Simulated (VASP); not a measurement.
# Atomic motion in the optical modes of SnS

Herzenbergite (SnS) in the orthorhombic space group Pnma, with a = 11.381 Å, b = 3.959 Å and c = 4.542 Å. The arrows show how the atoms move in two of the vibrations at the zone centre; half a period later all arrows turn round. Modes computed with r²SCAN in VASP (2 × 6 × 6 k-points), at the computed lattice constants.

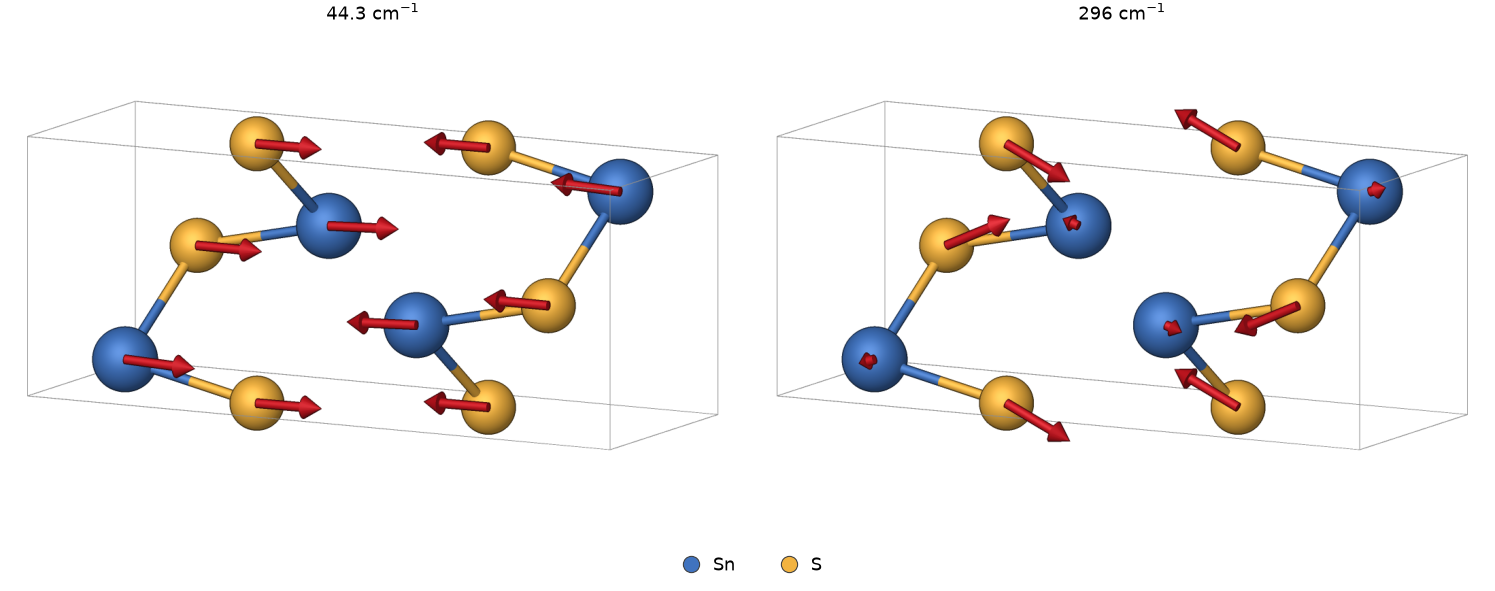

The mode at 44.3 cm⁻¹: Sn has 81 % of the kinetic energy. The mode at 296 cm⁻¹: S has 82 % of the kinetic energy.

Its layers are held together partly by dispersion forces, which r²SCAN leaves out, so spacings and soft modes between them are uncertain.

Run time: 9.5 min on 8 MPI ranks of Intel Xeon 6975P-C (Granite Rapids), shared host (VASP, finite displacements, r2SCAN, SnS, 8 atoms, k-mesh 2×6×6, cutoff 450 eV).
